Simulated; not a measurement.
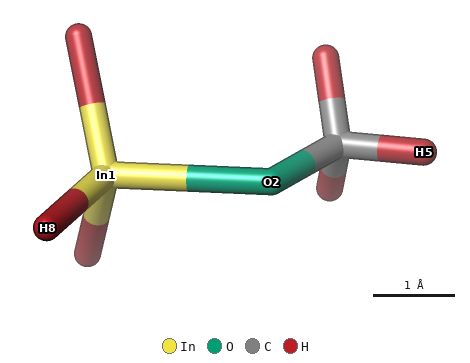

*The starting structure (stick view, seen at a tilt; atoms are numbered from 1 in the order of the input). Sticks mark near contacts.*

## Molecular dynamics of CH₆InO (charge −1)

CH₆InO, charge −1, computed with RKS revPBE/def2-SVP.

The geometry comes from this level: r2SCAN-D4/def2-TZVPD. Figures and captions count atoms from 1; the log counts them from 0 in places.

**What the program printed**
```
Functional definition: revPBE
  name "revPBE"
  cite "Zhang & Yang, Phys. Rev. Lett. 80, 890 (1998) doi:10.1103/PhysRevLett.80.890"
  cite "Perdew, Burke & Ernzerhof, Phys. Rev. Lett. 77, 3865 (1996) doi:10.1103/PhysRevLett.77.3865"
  parameter kappa = 1.245
  parameter beta = 0.06672455060314922
  exchange = pbe_x(kappa = kappa, mu = beta*pi^2/3)
  correlation = pbe_c(beta = beta)
these checks for a lower state are left out or cut short: starts
965 factors; their error is unknown
mean field evaluation 1: about -8351.5652 eV, gradient 2.6e1 eV
mean field evaluation 2: about -8351.8000 eV, gradient 2.6e1 eV
mean field evaluation 4: about -8353.6559 eV, gradient 2.2e0 eV
mean field evaluation 8: about -8353.6671 eV, gradient 1.6e-2 eV
mean field evaluation 16: about -8353.6448 eV, gradient 1.8e-5 eV
mean field -8353.64484963 eV, -306.9907859200 hartree, gradient 1.8e-5 eV, S^2 0.000000; 0 other end points of the search recorded, 0 dependent functions left out
the calculation of the forces begins
reference -8353.64491119 eV, -306.9907881825 hartree; 21, 21 occupied and 63, 63 virtual orbitals, 965 factors
md step     0: t =     0.00 fs  T =   700.0 K  F+E_penalty+E_count = -8353.64484963 eV  E_kin = 0.633374 eV  conserved = -8353.01147563 eV  (24 SCF iters)
these checks for a lower state are left out or cut short: starts, cluster_reference, orbital_swaps, neighbouring_geometries, increment
965 factors; their error is unknown
mean field -8353.61373111 eV, -306.9896423356 hartree, gradient 1.5e-5 eV, S^2 0.000000; 0 other end points of the search recorded, 0 dependent functions left out
[... from here on the field's lines of each further geometry are left out, up to the last ...]
md step     1: t =     1.00 fs  T =   668.2 K  F+E_penalty+E_count = -8353.61373111 eV  E_kin = 0.604644 eV  conserved = -8353.00908721 eV  (26 SCF iters)
md step     2: t =     2.00 fs  T =   626.2 K  F+E_penalty+E_count = -8353.57420384 eV  E_kin = 0.566633 eV  conserved = -8353.00757063 eV  (28 SCF iters)
md step     3: t =     3.00 fs  T =   595.3 K  F+E_penalty+E_count = -8353.54750835 eV  E_kin = 0.538663 eV  conserved = -8353.00884509 eV  (28 SCF iters)
md step     4: t =     4.00 fs  T =   558.8 K  F+E_penalty+E_count = -8353.51598716 eV  E_kin = 0.505576 eV  conserved = -8353.01041083 eV  (28 SCF iters)
md step     5: t =     5.00 fs  T =   494.0 K  F+E_penalty+E_count = -8353.45674943 eV  E_kin = 0.447016 eV  conserved = -8353.00973360 eV  (28 SCF iters)
md step     6: t =     6.00 fs  T =   409.5 K  F+E_penalty+E_count = -8353.37818393 eV  E_kin = 0.370532 eV  conserved = -8353.00765172 eV  (28 SCF iters)
md step     7: t =     7.00 fs  T =   336.7 K  F+E_penalty+E_count = -8353.31071558 eV  E_kin = 0.304697 eV  conserved = -8353.00601821 eV  (28 SCF iters)
md step     8: t =     8.00 fs  T =   302.4 K  F+E_penalty+E_count = -8353.27941685 eV  E_kin = 0.273647 eV  conserved = -8353.00576964 eV  (29 SCF iters)
md step     9: t =     9.00 fs  T =   311.1 K  F+E_penalty+E_count = -8353.28839056 eV  E_kin = 0.281528 eV  conserved = -8353.00686271 eV  (29 SCF iters)
md step    10: t =    10.00 fs  T =   345.1 K  F+E_penalty+E_count = -8353.32088076 eV  E_kin = 0.312294 eV  conserved = -8353.00858636 eV  (28 SCF iters)
md step    11: t =    11.00 fs  T =   376.8 K  F+E_penalty+E_count = -8353.35075523 eV  E_kin = 0.340939 eV  conserved = -8353.00981593 eV  (28 SCF iters)
md step    12: t =    12.00 fs  T =   387.8 K  F+E_penalty+E_count = -8353.36038657 eV  E_kin = 0.350855 eV  conserved = -8353.00953196 eV  (28 SCF iters)
md step    13: t =    13.00 fs  T =   383.9 K  F+E_penalty+E_count = -8353.35537756 eV  E_kin = 0.347331 eV  conserved = -8353.00804646 eV  (28 SCF iters)
md step    14: t =    14.00 fs  T =   386.5 K  F+E_penalty+E_count = -8353.35756057 eV  E_kin = 0.349751 eV  conserved = -8353.00780913 eV  (27 SCF iters)
the calculation of the forces begins
reference -8353.37010136 eV, -306.9806891074 hartree; 21, 21 occupied and 63, 63 virtual orbitals, 965 factors
these checks for a lower state are left out or cut short: starts
965 factors; their error is unknown
mean field -8353.37003990 eV, -306.9806868486 hartree, gradient 1.6e-5 eV, S^2 0.000000; 0 other end points of the search recorded, 0 dependent functions left out
the calculation of the forces begins
reference -8353.37010136 eV, -306.9806891074 hartree; 21, 21 occupied and 63, 63 virtual orbitals, 965 factors
md step    15: t =    15.00 fs  T =   398.0 K  F+E_penalty+E_count = -8353.37003990 eV  E_kin = 0.360085 eV  conserved = -8353.00995528 eV  (11 SCF iters)
```

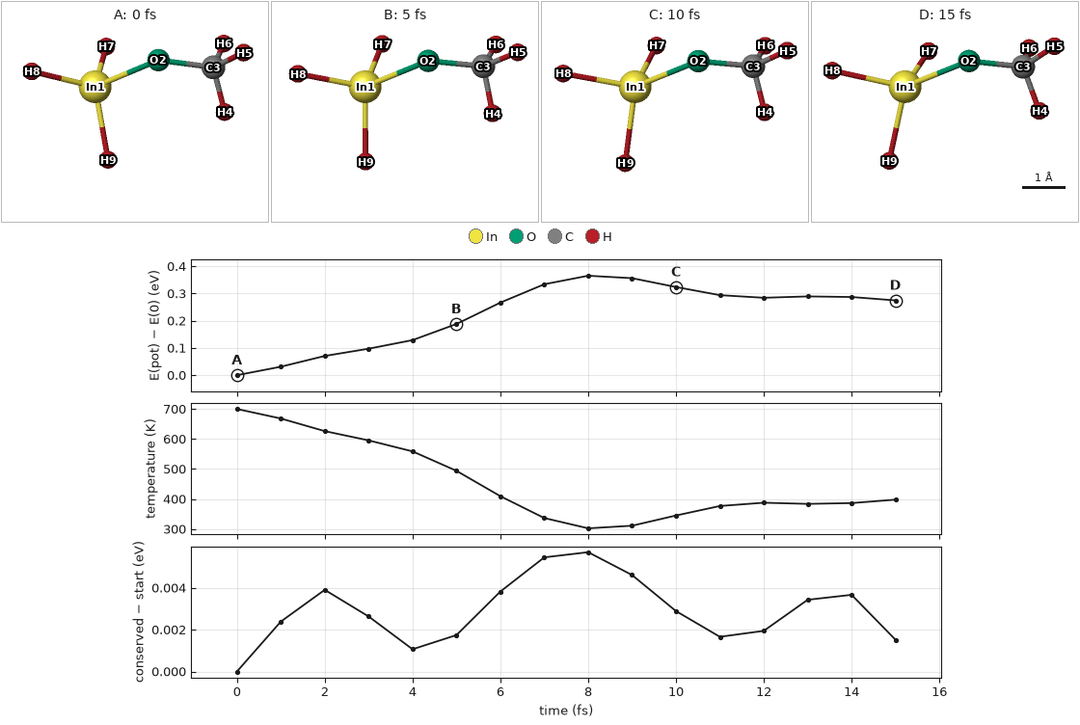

*Frames of the molecular dynamics (ball-and-stick, seen at a tilt) above the curves, on which the letters mark them.*

The trajectory kept here has 16 frames over 15 fs. The temperature starts at 700 K, ranges from 302 to 700 K and averages 361 K over the second half. The potential energy ends 0.275 eV above its first value. The conserved quantity stays within 0.0057 eV. After an unweighted best fit of the last frame on the first, the root-mean-square displacement is 0.28 Å, and H9 has moved furthest (0.62 Å).

```
Total energy: -8353.37010136 eV, -306.9806891074 hartree
Atom 0 at    -0.379897     0.609650    -1.333186 Å, force    -0.444063     0.251835    -1.085452 eV/Å
Atom 1 at    -0.380970     0.577585     0.820959 Å, force    -0.131213    -0.531673    -0.261573 eV/Å
Atom 2 at     0.361914    -0.493076     1.321941 Å, force    -1.097810     0.477556     0.458333 eV/Å
Atom 3 at    -0.057317    -1.527138     1.171409 Å, force    -0.399647    -0.110821     0.046848 eV/Å
Atom 4 at     0.482444    -0.374816     2.432301 Å, force     0.095076    -0.107966     0.124500 eV/Å
Atom 5 at     1.359399    -0.599837     0.904995 Å, force     1.315930     0.088758    -0.431435 eV/Å
Atom 6 at     1.346564     0.370242    -1.657275 Å, force     0.389013     0.042894    -0.000400 eV/Å
Atom 7 at    -1.147464     2.135998    -2.049557 Å, force     0.212911    -0.077052     0.477652 eV/Å
Atom 8 at    -1.255437    -0.602467    -2.489963 Å, force     0.059804    -0.033531     0.671528 eV/Å
Dipole moment:     0.123321    -0.155318     0.233309 e Å
Checks for a lower state left out: starts
```

**Trajectory as extended XYZ (Å, eV, eV/Å), 16 frames, from step=0 to step=15**
```
9
Properties=species:S:1:pos:R:3:forces:R:3 step=0 time_fs=0.0 energy=-8353.64485 temperature=700.0
In   -0.3785    0.6129   -1.3357   -0.0162   0.0234  -0.2618
O    -0.3348    0.5692    0.7676   -0.0849   0.1465   0.4778
C     0.3148   -0.5060    1.3401   -0.4118   0.6813  -0.4364
H    -0.1240   -1.4904    1.0660   -0.1237  -0.6293  -0.0350
H     0.2742   -0.4473    2.4463    0.0354  -0.0609   0.6467
H     1.3923   -0.5705    1.0726    0.6161  -0.1816  -0.0331
H     1.3265    0.6264   -1.8340    0.2979   0.0146  -0.1381
H    -1.2638    2.0911   -1.7128   -0.1574   0.2625  -0.0858
H    -1.2067   -0.8853   -1.8101   -0.1554  -0.2565  -0.1344
9
Properties=species:S:1:pos:R:3:forces:R:3 step=1 time_fs=1.0 energy=-8353.61373 temperature=668.2
In   -0.3790    0.6127   -1.3350    0.3731  -0.0003  -0.3761
O    -0.3402    0.5700    0.7688    0.0718   0.1834   0.5108
C     0.3244   -0.5043    1.3391   -1.2903   0.7343  -0.2535
H    -0.1436   -1.4684    1.0688   -0.0971  -0.8623  -0.0686
H     0.2908   -0.4634    2.4451   -0.0008   0.0518   0.6907
H     1.3765   -0.5831    1.0772    1.3220  -0.1685  -0.3176
H     1.3730    0.6028   -1.8345   -0.0628   0.0249  -0.0209
H    -1.2572    2.0796   -1.7443   -0.1594   0.3383  -0.0701
H    -1.2116   -0.8593   -1.8725   -0.1565  -0.3017  -0.0946
9
Properties=species:S:1:pos:R:3:forces:R:3 step=2 time_fs=2.0 energy=-8353.57420 temperature=626.2
In   -0.3795    0.6125   -1.3343    0.6592  -0.0414  -0.5020
O    -0.3455    0.5709    0.7703    0.2474   0.1760   0.5564
C     0.3329   -0.5019    1.3378   -1.8985   0.5935  -0.0260
H    -0.1641   -1.4546    1.0708    0.0322  -0.8580  -0.0418
H     0.3073   -0.4790    2.4506   -0.0260   0.1531   0.5180
H     1.3734   -0.5973    1.0788    1.6277  -0.1438  -0.4985
H     1.4188    0.5794   -1.8352   -0.3655   0.0415   0.0763
H    -1.2520    2.0714   -1.7766   -0.1438   0.3791  -0.0445
H    -1.2180   -0.8362   -1.9358   -0.1327  -0.3000  -0.0378
9
Properties=species:S:1:pos:R:3:forces:R:3 step=3 time_fs=3.0 energy=-8353.54751 temperature=595.3
In   -0.3799    0.6124   -1.3337    0.8393  -0.0887  -0.6452
O    -0.3507    0.5720    0.7722    0.4292   0.1243   0.6111
C     0.3399   -0.4990    1.3365   -1.9934   0.2646   0.1302
H    -0.1844   -1.4490    1.0725    0.2519  -0.6591   0.0304
H     0.3235   -0.4932    2.4611   -0.0414   0.2460   0.1954
H     1.3859   -0.6129    1.0756    1.3164  -0.0726  -0.5068
H     1.4612    0.5565   -1.8352   -0.6035   0.0618   0.1530
H    -1.2482    2.0668   -1.8092   -0.1104   0.3817  -0.0065
H    -1.2257   -0.8160   -1.9994   -0.0880  -0.2579   0.0384
9
Properties=species:S:1:pos:R:3:forces:R:3 step=4 time_fs=4.0 energy=-8353.51599 temperature=558.8
In   -0.3803    0.6122   -1.3331    0.9280  -0.1309  -0.8041
O    -0.3556    0.5731    0.7744    0.6010   0.0396   0.6649
C     0.3453   -0.4960    1.3354   -1.6607  -0.1672   0.1828
H    -0.2022   -1.4498    1.0744    0.5024  -0.3704   0.1146
H     0.3394   -0.5050    2.4734   -0.0515   0.3310  -0.1686
H     1.4110   -0.6293    1.0675    0.5535   0.0536  -0.3758
H     1.4978    0.5342   -1.8337   -0.7812   0.0834   0.2111
H    -1.2455    2.0659   -1.8419   -0.0621   0.3491   0.0439
H    -1.2343   -0.7983   -2.0627   -0.0294  -0.1883   0.1313
9
Properties=species:S:1:pos:R:3:forces:R:3 step=5 time_fs=5.0 energy=-8353.45675 temperature=494.0
In   -0.3805    0.6120   -1.3326    0.9475  -0.1595  -0.9696
O    -0.3602    0.5743    0.7771    0.7465  -0.0603   0.7039
C     0.3494   -0.4930    1.3343   -1.1837  -0.5837   0.1669
H    -0.2151   -1.4541    1.0775    0.7161  -0.0927   0.1804
H     0.3547   -0.5136    2.4840   -0.0600   0.4041  -0.4766
H     1.4413   -0.6451    1.0558   -0.2906   0.2047  -0.1967
H     1.5269    0.5126   -1.8301   -0.9063   0.1048   0.2526
H    -1.2433    2.0683   -1.8742   -0.0038   0.2893   0.1044
H    -1.2431   -0.7824   -2.1247    0.0343  -0.1067   0.2345
9
Properties=species:S:1:pos:R:3:forces:R:3 step=6 time_fs=6.0 energy=-8353.37818 temperature=409.5
In   -0.3807    0.6118   -1.3321    0.9196  -0.1705  -1.1277
O    -0.3643    0.5754    0.7801    0.8510  -0.1573   0.7149
C     0.3525   -0.4906    1.3335   -0.7646  -0.8946   0.1154
H    -0.2213   -1.4593    1.0823    0.8454   0.1092   0.2117
H     0.3695   -0.5183    2.4902   -0.0678   0.4596  -0.6650
H     1.4689   -0.6589    1.0422   -0.9512   0.3431  -0.0397
H     1.5474    0.4920   -1.8242   -0.9858   0.1245   0.2796
H    -1.2412    2.0734   -1.9055    0.0583   0.2128   0.1709
H    -1.2516   -0.7674   -2.1844    0.0950  -0.0268   0.3401
9
Properties=species:S:1:pos:R:3:forces:R:3 step=7 time_fs=7.0 energy=-8353.31072 temperature=336.7
In   -0.3808    0.6116   -1.3318    0.8620  -0.1635  -1.2641
O    -0.3680    0.5764    0.7836    0.9040  -0.2373   0.6879
C     0.3550   -0.4888    1.3327   -0.4595  -1.0558   0.0351
H    -0.2193   -1.4635    1.0891    0.8673   0.2039   0.2045
H     0.3837   -0.5187    2.4899   -0.0735   0.4922  -0.7024
H     1.4874   -0.6694    1.0283   -1.3406   0.4470   0.0669
H     1.5584    0.4727   -1.8155   -1.0246   0.1415   0.2935
H    -1.2385    2.0806   -1.9352    0.1183   0.1305   0.2384
H    -1.2592   -0.7528   -2.2409    0.1467   0.0415   0.4402
9
Properties=species:S:1:pos:R:3:forces:R:3 step=8 time_fs=8.0 energy=-8353.27942 temperature=302.4
In   -0.3809    0.6114   -1.3315    0.7853  -0.1412  -1.3676
O    -0.3710    0.5772    0.7876    0.9005  -0.2935   0.6190
C     0.3571   -0.4879    1.3319   -0.2594  -1.0531  -0.0786
H    -0.2091   -1.4657    1.0978    0.7764   0.1803   0.1632
H     0.3971   -0.5143    2.4830   -0.0740   0.4991  -0.5798
H     1.4931   -0.6757    1.0150   -1.4606   0.5096   0.1167
H     1.5596    0.4547   -1.8041   -1.0252   0.1547   0.2958
H    -1.2347    2.0891   -1.9626    0.1714   0.0516   0.3025
H    -1.2654   -0.7377   -2.2932    0.1856   0.0926   0.5288
9
Properties=species:S:1:pos:R:3:forces:R:3 step=9 time_fs=9.0 energy=-8353.28839 temperature=311.1
In   -0.3809    0.6111   -1.3314    0.6939  -0.1071  -1.4316
O    -0.3736    0.5779    0.7918    0.8416  -0.3266   0.5110
C     0.3590   -0.4879    1.3311   -0.1645  -0.8878  -0.2189
H    -0.1914   -1.4661    1.1082    0.5809   0.0416   0.0968
H     0.4099   -0.5052    2.4705   -0.0656   0.4805  -0.3115
H     1.4847   -0.6771    1.0028   -1.3242   0.5287   0.1059
H     1.5510    0.4382   -1.7898   -0.9866   0.1634   0.2867
H    -1.2293    2.0980   -1.9870    0.2143  -0.0171   0.3593
H    -1.2698   -0.7218   -2.3404    0.2102   0.1244   0.6021
9
Properties=species:S:1:pos:R:3:forces:R:3 step=10 time_fs=10.0 energy=-8353.32088 temperature=345.1
In   -0.3808    0.6109   -1.3314    0.5866  -0.0642  -1.4547
O    -0.3756    0.5784    0.7964    0.7337  -0.3436   0.3725
C     0.3608   -0.4885    1.3300   -0.2124  -0.5796  -0.3484
H    -0.1681   -1.4662    1.1194    0.3062  -0.1864   0.0206
H     0.4220   -0.4915    2.4550   -0.0456   0.4389   0.0532
H     1.4637   -0.6734    0.9917   -0.9285   0.5024   0.0254
H     1.5330    0.4232   -1.7728   -0.9052   0.1665   0.2665
H    -1.2218    2.1068   -2.0081    0.2454  -0.0712   0.4066
H    -1.2722   -0.7047   -2.3819    0.2200   0.1371   0.6582
9
Properties=species:S:1:pos:R:3:forces:R:3 step=11 time_fs=11.0 energy=-8353.35075 temperature=376.8
In   -0.3807    0.6106   -1.3315    0.4572  -0.0147  -1.4395
O    -0.3771    0.5787    0.8013    0.5875  -0.3554   0.2173
C     0.3624   -0.4897    1.3288   -0.4589  -0.1822  -0.3923
H    -0.1419   -1.4681    1.1309    0.0016  -0.4422  -0.0445
H     0.4336   -0.4735    2.4400   -0.0141   0.3773   0.4184
H     1.4338   -0.6650    0.9807   -0.2778   0.4307  -0.1337
H     1.5062    0.4098   -1.7533   -0.7745   0.1626   0.2348
H    -1.2120    2.1149   -2.0252    0.2637  -0.1084   0.4431
H    -1.2725   -0.6862   -2.4171    0.2154   0.1323   0.6964
9
Properties=species:S:1:pos:R:3:forces:R:3 step=12 time_fs=12.0 energy=-8353.36039 temperature=387.8
In   -0.3805    0.6104   -1.3318    0.2969   0.0408  -1.3909
O    -0.3784    0.5788    0.8062    0.4160  -0.3739   0.0624
C     0.3637   -0.4910    1.3272   -0.8982   0.2073  -0.2730
H    -0.1158   -1.4742    1.1419   -0.2637  -0.6276  -0.0762
H     0.4452   -0.4520    2.4290    0.0241   0.2949   0.6572
H     1.4013   -0.6524    0.9685    0.5447   0.3245  -0.3560
H     1.4721    0.3980   -1.7315   -0.5857   0.1502   0.1912
H    -1.1996    2.1220   -2.0382    0.2693  -0.1277   0.4684
H    -1.2707   -0.6665   -2.4456    0.1967   0.1115   0.7169
9
Properties=species:S:1:pos:R:3:forces:R:3 step=13 time_fs=13.0 energy=-8353.35538 temperature=383.9
In   -0.3803    0.6101   -1.3321    0.0957   0.1029  -1.3137
O    -0.3793    0.5787    0.8112    0.2322  -0.4084  -0.0754
C     0.3642   -0.4921    1.3253   -1.3507   0.4740   0.0045
H    -0.0921   -1.4862    1.1522   -0.4259  -0.6445  -0.0631
H     0.4569   -0.4276    2.4243    0.0605   0.1866   0.6729
H     1.3740   -0.6367    0.9529    1.2919   0.2147  -0.5637
H     1.4324    0.3877   -1.7078   -0.3301   0.1272   0.1359
H    -1.1847    2.1278   -2.0466    0.2622  -0.1288   0.4826
H    -1.2670   -0.6457   -2.4672    0.1642   0.0763   0.7199
9
Properties=species:S:1:pos:R:3:forces:R:3 step=14 time_fs=14.0 energy=-8353.35756 temperature=386.5
In   -0.3801    0.6099   -1.3326   -0.1530   0.1730  -1.2111
O    -0.3802    0.5783    0.8161    0.0468  -0.4621  -0.1843
C     0.3637   -0.4928    1.3235   -1.4840   0.5509   0.3029
H    -0.0725   -1.5045    1.1619   -0.4620  -0.4552  -0.0140
H     0.4693   -0.4014    2.4261    0.0861   0.0495   0.4645
H     1.3590   -0.6189    0.9319    1.6073   0.1362  -0.6193
H     1.3895    0.3785   -1.6829   -0.0026   0.0917   0.0707
H    -1.1672    2.1325   -2.0504    0.2431  -0.1117   0.4857
H    -1.2618   -0.6242   -2.4820    0.1184   0.0277   0.7049
9
Properties=species:S:1:pos:R:3:forces:R:3 step=15 time_fs=15.0 energy=-8353.37004 temperature=398.0
In   -0.3799    0.6097   -1.3332   -0.4441   0.2518  -1.0855
O    -0.3810    0.5776    0.8210   -0.1312  -0.5317  -0.2616
C     0.3619   -0.4931    1.3219   -1.0978   0.4776   0.4583
H    -0.0573   -1.5271    1.1714   -0.3996  -0.1108   0.0468
H     0.4824   -0.3748    2.4323    0.0951  -0.1080   0.1245
H     1.3594   -0.5998    0.9050    1.3159   0.0888  -0.4314
H     1.3466    0.3702   -1.6573    0.3890   0.0429  -0.0004
H    -1.1475    2.1360   -2.0496    0.2129  -0.0771   0.4777
H    -1.2554   -0.6025   -2.4900    0.0598  -0.0335   0.6715
```

The run was set up as follows.

**Input file**
```yaml
crystal:
  periodic: [false, false, false]
  atoms:
    - {symbol: In, position_ang: [-0.378513, 0.612865, -1.335689]}
    - {symbol: O, position_ang: [-0.334764, 0.569165, 0.767554]}
    - {symbol: C, position_ang: [0.314811, -0.506049, 1.340121]}
    - {symbol: H, position_ang: [-0.124030, -1.490369, 1.066046]}
    - {symbol: H, position_ang: [0.274239, -0.447307, 2.446273]}
    - {symbol: H, position_ang: [1.392306, -0.570478, 1.072644]}
    - {symbol: H, position_ang: [1.326485, 0.626359, -1.834033]}
    - {symbol: H, position_ang: [-1.263847, 2.091091, -1.712763]}
    - {symbol: H, position_ang: [-1.206688, -0.885278, -1.810133]}
basis:
  gaussian: {orbitals: def2-SVP}
total_charge: -1
hamiltonian: {xc: {name: revPBE}}
md: {timestep: 1 fs, n_steps: 15, ensemble: nve, temperature: 700, initial_velocities: maxwell_boltzmann, seed: 741}
scf: {omitted_lower_state_checks: [starts]}
```

Launched with:
```bash
dft run in.yaml --threads 4 --pin off --events-out ev --progress --plain --max-ram 3916MiB
```

**Summary**

| quantity | value |
| --- | --- |
| outcome | finished |
| mean temperature over the second half | 361 K |
| trajectory | 15 steps, 15 fs |
| ensemble | nve |
| temperature in the input | 700 K |
| time step | 1 fs |
| potential energy (last step) | −8353.3701 eV |
| SCF solution under orbital rotations (last step) | stable |
| largest force (length of the vector) (last step) | 1.388 eV/Å |
| hardware | 4 threads of Arm Neoverse V1, 23 GiB of memory available, shared host |
| wall time | 12 s (CPU time 41 s) |
| peak memory | 0.37 GiB |

**Remarks**

So short a trajectory is not equilibrated.
